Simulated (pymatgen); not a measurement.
# Mn₆Ni₁₆Ge₇ with part of its Mn replaced by Mg

Mn₆Ni₁₆Ge₇ (space group Fm3̄m, No. 225), a = 11.216 Å (computed by DFT). Kinematic patterns for neutrons of 1.494 Å, with 40 % of the Mn atoms replaced at random by Mg. Each pattern is scaled to its strongest line.

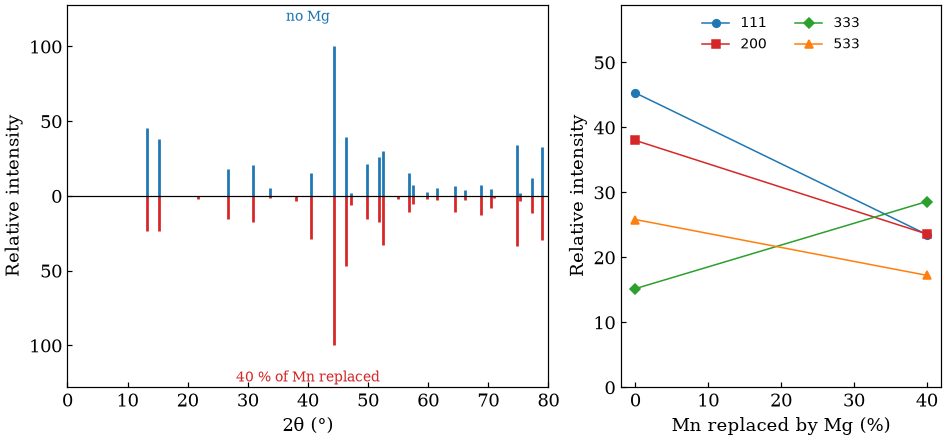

(111) at 13.25° changes most, from 45 % of the strongest line to 24 %. For neutrons Mn has a scattering length of −3.7 fm and Mg one of 5.4 fm, so the site's average goes to −0.1 fm. The cell was kept fixed, so the lines stay where they are; in a real solid solution the lattice constants would change too and shift them.

Run times and hardware (pymatgen, neutron powder pattern, Mn6Ni16Ge7): 2 runs, 1.4 s each, on 1 thread of Arm Neoverse V2, shared host.
